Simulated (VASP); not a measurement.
# HfTaNO3: single-point calculation

HfTaNO3 (P1, 6 atoms in the cell), computed with Kohn-Sham DFT of a periodic cell, r2SCAN, VASP PAW PBE potentials, recommended, no spin polarisation (VASP 6.6.1).

The structure derives from a Materials Project entry. It belongs to a series of runs on one base structure; here: scf = ALGO=Normal IMIX=4 AMIX=0.4 BMIX=1.0 MAXMIX=-45 NELMDL=-2 EDIFF=1e-06 NELM=60 empty=6; atoms moved at random by about 0.1 A.

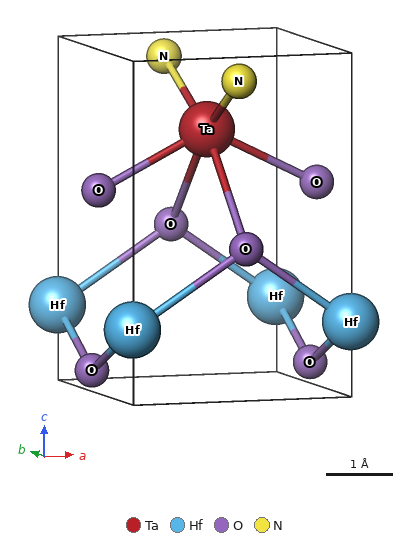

Figure 1. The structure (ball-and-stick view of the cell of the calculation, seen slightly off an axis).

Results in brief

```json
{"quantity": "outcome", "value": "converged"}
{"quantity": "space group (tolerance 0.01 Å)", "value": "P1 (1)"}
{"quantity": "electrons treated", "value": "44"}
{"quantity": "free energy", "value": "−137.6783 eV"}
{"quantity": "Fermi energy", "value": "4.377 eV"}
{"quantity": "gap on the k-point mesh", "value": "2.70 eV"}
{"quantity": "pressure", "value": "−0.78 GPa"}
{"quantity": "largest force (length of the vector)", "value": "3.006 eV/Å"}
{"quantity": "hardware", "value": "1 thread of Intel Xeon (Sapphire Rapids), 256 GiB of memory available, shared host"}
{"quantity": "wall time", "value": "2.9 min"}
{"quantity": "peak memory", "value": "0.23 GiB"}
```

Spin–orbit coupling is left out, which matters for Hf and Ta.

INCAR
```
PREC     = Accurate       # precision mode
ENCUT    = 520            # plane-wave cutoff, eV
EDIFF    = 1E-6           # SCF threshold, eV
ISMEAR   = 0              # smearing method
SIGMA    = 0.05           # smearing width, eV
LREAL    = False          # projectors in reciprocal space
LASPH    = True           # aspherical terms in the spheres
NELM     = 60             # most SCF steps
ALGO     = Normal         # electronic algorithm
ISIF     = 2              # what is computed and relaxed
LWAVE    = False          # write WAVECAR
LCHARG   = False          # write CHGCAR
METAGGA  = R2SCAN         # meta-GGA
LMIXTAU  = True         
NBANDS   = 28             # bands
IMIX     = 4            
AMIX     = 0.4          
BMIX     = 1.0          
MAXMIX   = -45          
NELMDL   = -2
```

KPOINTS
```
Automatic mesh
0
Gamma
  5 5 3
```

POSCAR
```
HfTaNO3
1.0
    3.5234550000      0.0000000000      0.0000000000
    0.0000000000      3.5895890000      0.0000000000
    0.0000000000      0.0000000000      5.2942510000
Ta Hf O N
1 1 3 1
Direct
    0.5018020000      0.4808960000      0.7554750000
   -0.0031720000      0.0045680000      0.2188180000
   -0.0072210000      0.5322390000      0.0629690000
    0.5220440000      0.0152280000      0.4397860000
    0.0062590000      0.4829320000      0.5896270000
    0.4849890000      0.0026820000      0.9300710000
```

Launch command:
```bash
cat potpaw_PBE.64/Ta_pv/POTCAR potpaw_PBE.64/Hf_pv/POTCAR potpaw_PBE.64/O/POTCAR potpaw_PBE.64/N/POTCAR > POTCAR
mpirun -np 1 vasp_std > vasp.out
```

OSZICAR
```
N       E                     dE             d eps       ncg     rms          rms(c)
DAV:   1     0.243430870612E+03    0.24343E+03   -0.25872E+04  2128   0.164E+03
DAV:   2    -0.143918033810E+03   -0.38735E+03   -0.37728E+03  2692   0.429E+02    0.672E+01
DAV:   3    -0.140886130310E+03    0.30319E+01   -0.17830E+02  2636   0.963E+01    0.455E+01
DAV:   4    -0.137288942746E+03    0.35972E+01   -0.32338E+01  2676   0.344E+01    0.263E+01
DAV:   5    -0.137085874454E+03    0.20307E+00   -0.79289E+00  2488   0.188E+01    0.172E+01
DAV:   6    -0.137542668578E+03   -0.45679E+00   -0.10947E+00  2512   0.718E+00    0.105E+01
DAV:   7    -0.137649206307E+03   -0.10654E+00   -0.27821E-01  2444   0.417E+00    0.426E-01
DAV:   8    -0.137604587837E+03    0.44618E-01   -0.75375E-02  2380   0.214E+00    0.440E-01
DAV:   9    -0.137676673942E+03   -0.72086E-01   -0.36113E-02  2360   0.146E+00    0.431E-01
DAV:  10    -0.137676486473E+03    0.18747E-03   -0.66860E-03  2564   0.576E-01    0.188E-01
DAV:  11    -0.137678124985E+03   -0.16385E-02   -0.15776E-03  2696   0.309E-01    0.497E-02
DAV:  12    -0.137678253255E+03   -0.12827E-03   -0.27662E-04  2456   0.122E-01    0.381E-02
DAV:  13    -0.137678253847E+03   -0.59276E-06   -0.55872E-05  2728   0.568E-02    0.181E-02
DAV:  14    -0.137678254387E+03   -0.54004E-06   -0.17638E-05  2392   0.360E-02    0.669E-03
DAV:  15    -0.137678255088E+03   -0.70063E-06   -0.97459E-06  2376   0.278E-02
   1 F= -.13767826E+03 E0= -.13767826E+03  d E =-.301602E-12
```

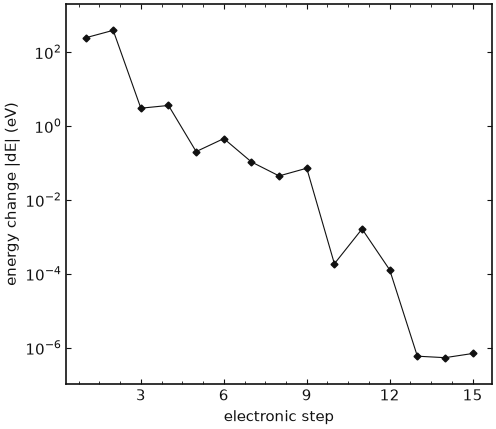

Figure 2. Convergence of the self-consistent field: energy change |dE| against the electronic step. It takes 15 electronic steps. The density is held fixed in the first few steps, and dE rises again when its update begins.

Parts of OUTCAR
```
PREC = Accurate
   ENCUT = 520
   EDIFF = 1E-6
   ISMEAR = 0
   LREAL = False
   LASPH = True
   NELM = 60
   ISIF = 2
   METAGGA = R2SCAN
   IMIX = 4
   AMIX = 0.4
   NELMDL = -2

 Found     38 irreducible k-points:

 Following reciprocal coordinates:
            Coordinates               Weight
  0.000000  0.000000  0.000000      1.000000
  0.200000  0.000000  0.000000      2.000000
  0.400000  0.000000  0.000000      2.000000
  0.000000  0.200000  0.000000      2.000000
  0.200000  0.200000  0.000000      2.000000
  0.200000 -0.200000  0.000000      2.000000
   k-points           NKPTS =     38   k-points in BZ     NKDIM =     38   number of bands    NBANDS=     28
   number of dos      NEDOS =    301   number of ions     NIONS =      6
   total plane-waves  NPLWV =  31360
   dimension x,y,z NGX =    28 NGY =   28 NGZ =   40
   dimension x,y,z NGXF=    56 NGYF=   56 NGZF=   80
   ions per type =               1   1   3   1
   NGX,Y,Z   is equivalent  to a cutoff of  13.21, 12.97, 12.56 a.u.
   NGXF,Y,Z  is equivalent  to a cutoff of  26.42, 25.94, 25.12 a.u.
 SYSTEM =  unknown system
   PREC   = accura    normal or accurate (medium, high low for compatibility)
   ISTART =      0    job   : 0-new  1-cont  2-samecut
   ICHARG =      2    charge: 1-file 2-atom 10-const
   ISPIN  =      1    spin polarized calculation?
   LNONCOLLINEAR =      F non collinear calculations
   LSORBIT =      F    spin-orbit coupling
   LASPH  =      T    aspherical Exc in radial PAW
   ENCUT  =  520.0 eV  38.22 Ry    6.18 a.u.   6.55  6.67  9.84*2*pi/ulx,y,z
   NELM   =     60;   NELMIN=  2; NELMDL= -2     # of ELM steps
   EDIFF  = 0.1E-05   stopping-criterion for ELM
   LREAL  =      F    real-space projection
   EDIFFG = 0.1E-04   stopping-criterion for IOM
   NSW    =      0    number of steps for IOM
   IBRION =     -1    ionic relax: 0-MD 1-quasi-New 2-CG
   NFREE  =      0    steps in history (QN), initial steepest desc. (CG)
   ISIF   =      2    stress and relaxation
   ISYM   =      2    0-nonsym 1-usesym 2-fastsym
   POTIM  = 0.5000    time-step for ionic-motion
   TEBEG  =    0.0;   TEEND  =   0.0 temperature during run
   PSTRESS=    0.0 pullay stress
   NELECT =      44.0000    total number of electrons
   NUPDOWN=      -1.0000    fix difference up-down
   EMIN   =  10.00;   EMAX   =-10.00  energy-range for DOS
   EFERMI =   0.00;   METHOD = LEGACY
   ISMEAR =     0;   SIGMA  =   0.05  broadening in eV -4-tet -1-fermi 0-gaus
   EFERMI_NEDOS =   21; number of points for ismear=-14 and -15
   IALGO  =     38    algorithm
   IMIX   =      4    mixing-type and parameters
     AMIX     =   0.40;   BMIX     =  1.00
     AMIX_MAG =   1.60;   BMIX_MAG =  1.00
  volume/ion in A,a.u.               =      11.16        75.31
  Fermi-wavevector in a.u.,A,eV,Ry     =   1.423267  2.689585 27.561173  2.025689
  Thomas-Fermi vector in A             =   2.543883
   LORBIT       =      0    0 simple, 1 ext, 2 COOP (PROOUT), +10 PAW based schemes
   METAGGA = R2SCAN    functional components
   LHFCALC =     F    Hartree Fock is set to
   AEXX    =    0.0000 exact exchange contribution
   IVDW    =     0    specifies the selected vdW correction
   LEPSILON=     F    determine dielectric tensor
   LRPA    =     F    only Hartree local field effects (RPA)
 non-spin polarized calculation
 Gauss-broadening in eV      SIGMA  =   0.05
  energy-cutoff  :      520.00
  volume of cell :       66.96
 maximum number of plane-waves:      1816
 NGX is ok and might be reduce to    28
   NGX = 13   NGY = 13   NGZ = 19

 number of electron      44.0000006 magnetization

 Free energy of the ion-electron system (eV)
  ---------------------------------------------------
  ext. energy  EPLUGINS =         0.00000000
  ---------------------------------------------------
  free energy    TOTEN  =      -137.67825509 eV

  energy without entropy =     -137.67825509  energy(sigma->0) =     -137.67825509

 E-fermi :   4.3775     XC(G=0): -12.5320     alpha+bet :-12.2148

 val. band max:        4.1449101001   @ k =   0.0000   0.4000   0.0000
 cond. band min:       6.8411671888   @ k =   0.0000   0.0000   0.0000
 fundamental gap:      2.6962570886
 Fermi energy:         4.3774895168

 k-point     1 :       0.0000    0.0000    0.0000
  band No.  band energies     occupation
      1     -32.0290      2.00000
      2     -31.9151      2.00000
      3     -31.6669      2.00000
      4     -26.9709      2.00000
      5     -26.8450      2.00000
      6     -26.6107      2.00000
      7     -16.0577      2.00000
      8     -14.6790      2.00000
      9     -13.9047      2.00000
     10      -9.5052      2.00000
     11      -2.2751      2.00000
     12      -1.8496      2.00000
     13      -1.6004      2.00000
     14      -1.2383      2.00000
     15       0.3056      2.00000
     16       0.3312      2.00000
     17       1.2774      2.00000
     18       1.3736      2.00000
     19       2.1623      2.00000
     20       2.9178      2.00000
     21       3.6307      2.00000
     22       3.9010      2.00000
     23       6.8412      0.00000
     24       7.8531      0.00000
     25       9.0900      0.00000
     26       9.2034      0.00000
     27      10.5931      0.00000
     28      11.4181      0.00000

 k-point     2 :       0.2000    0.0000    0.0000
  band No.  band energies     occupation
      1     -32.0316      2.00000
      2     -31.9829      2.00000
      3     -31.6632      2.00000
      4     -26.9598      2.00000
      5     -26.8362      2.00000
      6     -26.7076      2.00000
      7     -15.7557      2.00000
      8     -14.6888      2.00000
      9     -13.8376      2.00000
     10      -9.5830      2.00000
     11      -2.6041      2.00000
     12      -1.3691      2.00000
     13      -1.1553      2.00000
     14      -0.6711      2.00000
     15      -0.0542      2.00000
     16       0.2207      2.00000
     17       0.9386      2.00000
     18       1.6920      2.00000
     19       1.8844      2.00000
     20       2.2733      2.00000
     21       3.4654      2.00000
     22       3.7490      2.00000
     23       7.4600      0.00000
     24       7.8998      0.00000
     25       9.0538      0.00000
     26       9.3721      0.00000
     27      10.4851      0.00000
     28      11.3056      0.00000

 k-point     3 :       0.4000    0.0000    0.0000
  band No.  band energies     occupation
      1     -32.1299      2.00000
      2     -31.9948      2.00000
      3     -31.6573      2.00000
      4     -26.9418      2.00000
      5     -26.8689      2.00000
      6     -26.8120      2.00000
      7     -15.3060      2.00000
      8     -14.5974      2.00000
      9     -13.8225      2.00000
     10      -9.6786      2.00000
     11      -2.0819      2.00000
     12      -1.4017      2.00000
     13      -0.7909      2.00000
     14      -0.5178      2.00000
     15       0.0345      2.00000
     16       0.3274      2.00000
     17       0.7642      2.00000
     18       1.2033      2.00000
     19       1.6517      2.00000
     20       2.2292      2.00000
     21       3.1465      2.00000
     22       3.5393      2.00000
     23       7.1951      0.00000
     24       8.2549      0.00000
     25       8.7780      0.00000
     26       9.4970      0.00000
     27       9.6774      0.00000
     28      11.8308      0.00000

 k-point     4 :       0.0000    0.2000    0.0000
  band No.  band energies     occupation
      1     -32.0231      2.00000
      2     -31.9125      2.00000
      3     -31.7155      2.00000
      4     -27.0792      2.00000
      5     -26.8610      2.00000
      6     -26.6058      2.00000
      7     -15.8001      2.00000
      8     -14.5596      2.00000
      9     -13.9378      2.00000
     10      -9.3703      2.00000
     11      -2.5185      2.00000
     12      -1.6736      2.00000
     13      -1.5300      2.00000
     14      -0.5240      2.00000
     15       0.1309      2.00000
     16       0.3073      2.00000
     17       1.1059      2.00000
     18       1.3553      2.00000
     19       2.1273      2.00000
     20       2.6370      2.00000
     21       2.9855      2.00000
     22       3.7693      2.00000
     23       7.7179      0.00000
     24       8.0066      0.00000
     25       8.9781      0.00000
     26       9.5231      0.00000
     27      10.2605      0.00000
     28      11.3062      0.00000

 k-point     5 :       0.2000    0.2000    0.0000
  band No.  band energies     occupation
      1     -32.0268      2.00000
      2     -31.9792      2.00000
      3     -31.7117      2.00000
      4     -27.0713      2.00000
      5     -26.8476      2.00000
      6     -26.7010      2.00000
      7     -15.4861      2.00000
      8     -14.5950      2.00000
      9     -13.8578      2.00000
     10      -9.4198      2.00000
     11      -2.5299      2.00000
     12      -1.3631      2.00000
     13      -1.1216      2.00000
     14      -0.8866      2.00000
     15      -0.1358      2.00000
     16       0.3172      2.00000
     17       0.8059      2.00000
     18       1.4884      2.00000
     19       2.0585      2.00000
     20       2.3200      2.00000
     21       3.4183      2.00000
     22       3.8552      2.00000
     23       7.8475      0.00000
     24       8.0242      0.00000
     25       9.0984      0.00000
     26       9.4611      0.00000
     27      10.2239      0.00000
     28      10.6818      0.00000

 k-point     6 :       0.2000   -0.2000    0.0000
  band No.  band energies     occupation
      1     -32.0268      2.00000
      2     -31.9792      2.00000
      3     -31.7117      2.00000
      4     -27.0714      2.00000
      5     -26.8474      2.00000
      6     -26.7012      2.00000
      7     -15.4888      2.00000
      8     -14.5914      2.00000
      9     -13.8573      2.00000
     10      -9.4218      2.00000
     11      -2.5264      2.00000
     12      -1.3892      2.00000
     13      -1.1406      2.00000
     14      -0.8479      2.00000
     15      -0.1136      2.00000
     16       0.3010      2.00000
     17       0.7853      2.00000
     18       1.5012      2.00000
     19       2.0612      2.00000
     20       2.3230      2.00000
     21       3.4283      2.00000
     22       3.8560      2.00000
     23       7.8139      0.00000
     24       8.0199      0.00000
     25       9.1531      0.00000
     26       9.4780      0.00000
     27      10.2023      0.00000
     28      10.6987      0.00000

 [... further k-points ...]

------------------------ aborting loop because EDIFF is reached ----------------------------------------

  FORCE on cell =-STRESS in cart. coord.  units (eV):
  Direction    XX          YY          ZZ          XY          YZ          ZX
  --------------------------------------------------------------------------------------
  -------------------------------------------------------------------------------------
  Total       -2.1872723      1.1064645      0.1022251      0.1285484      0.1254929     -0.8195211
  in kB      -52.3353874     26.4746425      2.4459640      3.0758072      3.0026975    -19.6088768
  external PRESSURE =      -7.8049270 kB  Pullay stress =       0.0000000 kB

 VOLUME and BASIS-vectors are now :
 -----------------------------------------------------------------------------
  energy-cutoff  :      520.00
  volume of cell :       66.96
      direct lattice vectors                 reciprocal lattice vectors
     3.523455000  0.000000000  0.000000000     0.283812338  0.000000000  0.000000000
     0.000000000  3.589589000  0.000000000     0.000000000  0.278583426  0.000000000
     0.000000000  0.000000000  5.294251000     0.000000000  0.000000000  0.188884131

 POSITION                                       TOTAL-FORCE (eV/Angst)
 -----------------------------------------------------------------------------------
      1.76808      1.72622      3.99967         0.189052      0.061836      0.096394
      3.51228      0.01640      1.15848         0.558180      2.174977      1.755368
      3.49801      1.91052      0.33337        -0.194438     -2.940659     -0.590075
      1.83940      0.05466      2.32834        -1.101383     -0.060755     -0.496307
      0.02205      1.73353      3.12163         0.051784      0.437079     -0.569400
      1.70884      0.00963      4.92403         0.496805      0.327522     -0.195980
 -----------------------------------------------------------------------------------
    total drift:                               -0.000883      0.001248      0.005433

  FREE ENERGIE OF THE ION-ELECTRON SYSTEM (eV)
  ---------------------------------------------------
  free  energy   TOTEN  =      -137.6782550881 eV

  energy  without entropy=     -137.6782550881  energy(sigma->0) =     -137.67825509
```

CONTCAR
```
HfTaNO3
   1.00000000000000
     3.5234549999999998    0.0000000000000000    0.0000000000000000
     0.0000000000000000    3.5895890000000001    0.0000000000000000
     0.0000000000000000    0.0000000000000000    5.2942510000000000
  Ta              Hf              O               N
     1     1     3     1
Direct
     0.5018019999999979    0.4808960000000013    0.7554749999999970
     0.9968280000000007    0.0045679999999990    0.2188179999999988
     0.9927789999999987    0.5322389999999970    0.0629690000000025
     0.5220440000000011    0.0152280000000005    0.4397859999999980
     0.0062590000000000    0.4829319999999981    0.5896270000000001
     0.4849889999999988    0.0026820000000001    0.9300709999999981

  0.00000000E+00  0.00000000E+00  0.00000000E+00
  0.00000000E+00  0.00000000E+00  0.00000000E+00
  0.00000000E+00  0.00000000E+00  0.00000000E+00
  0.00000000E+00  0.00000000E+00  0.00000000E+00
  0.00000000E+00  0.00000000E+00  0.00000000E+00
  0.00000000E+00  0.00000000E+00  0.00000000E+00
```

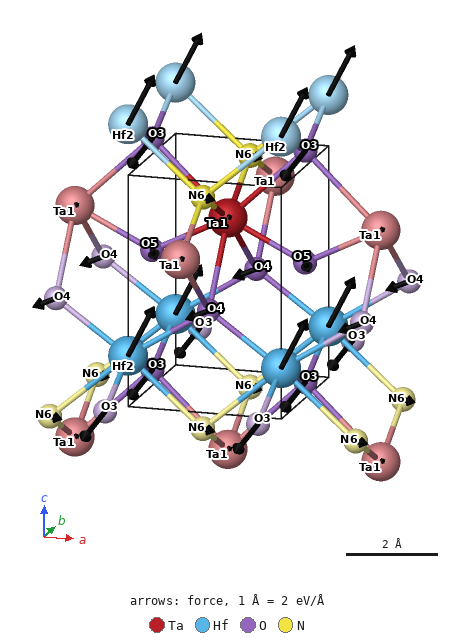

Figure 3. Forces on the atoms as black arrows (ball-and-stick view of the cell of the calculation, seen slightly off an axis; neighbours outside the cell are drawn fainter; atoms are numbered from 1 in the order of the input). The largest act on O3 (3.01 eV/Å); Hf2 (2.85 eV/Å); O4 (1.21 eV/Å). The geometry is not a stationary point of this energy.
